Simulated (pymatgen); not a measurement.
# Hg₂MoO₄ in two crystal structures

Hg₂MoO₄ is shown here in two structures: monoclinic C2/c with a = 8.792 Å, b = 11.746 Å, c = 4.928 Å and β = 115.0°, and monoclinic P2₁/c with a = 5.168 Å, b = 9.118 Å, c = 10.941 Å and β = 101.0°; both cells were computed by DFT. Both X-ray powder patterns were calculated from the crystal structure from 1° to 11° for Ag Kα radiation (0.5609 Å) (kinematic theory, neutral, spherical atoms, the atoms at rest). Lines under 1 % of the strongest are left out.

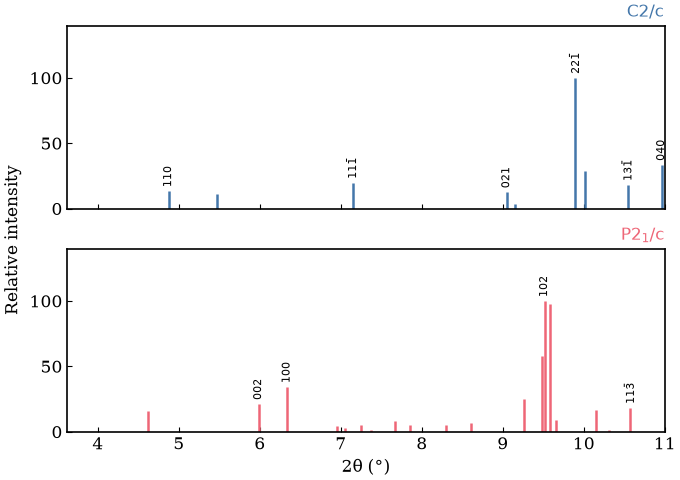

A line at 6.34° (34 %) points to P2₁/c: C2/c has none within 0.6° of it. The C2/c form takes 16.5 Å³ an atom, the P2₁/c form 18.1 Å³. The simulation doesn't tell which of the two is stable.

Wall times of the underlying runs (pymatgen, X-ray powder pattern, Hg2MoO4): 2 runs, 1.2 to 1.7 s each, on 1 thread of Arm Neoverse V2, shared host.
